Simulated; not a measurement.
# The band structure of HgS

HgS (space group P3₂21, No. 154), with a = 4.145 Å and c = 9.496 Å. The bands below were taken from a PBE calculation by the program (a plane-wave cutoff of 420 eV and 6 × 6 × 4 k-points). Dots are the computed points. Zero is the top of the valence band.

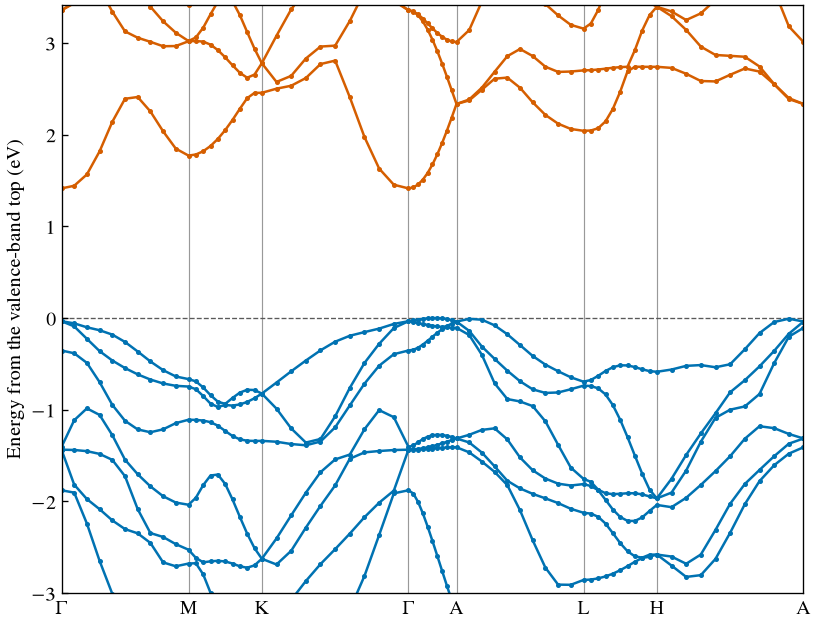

## Questions

1. Where on the path does the valence band peak?
2. Where is the bottom of the conduction band?
3. Is the gap on this path direct, and how large is it?

## Answers

1. Between A and Γ (about 40 % of the way from A). Another maximum, between A and H (about 10 % of the way from A), lies only 7 meV lower.
2. At Γ.
3. Indirect, 1.41 eV; the smallest vertical gap is 1.45 eV.

Gaps from PBE tend to fall short of measured ones, often by a third or more. No spin–orbit coupling is included, which for Hg changes the bands noticeably.

The run (SCF and bands, PBE, HgS, 6 atoms, k-mesh 6×6×4, cutoff 420 eV) took 9.9 s on 1 × NVIDIA H100 80GB HBM3 (shared by up to 6 runs) with 3 threads of AMD EPYC 7R13 (Zen 3), shared host.
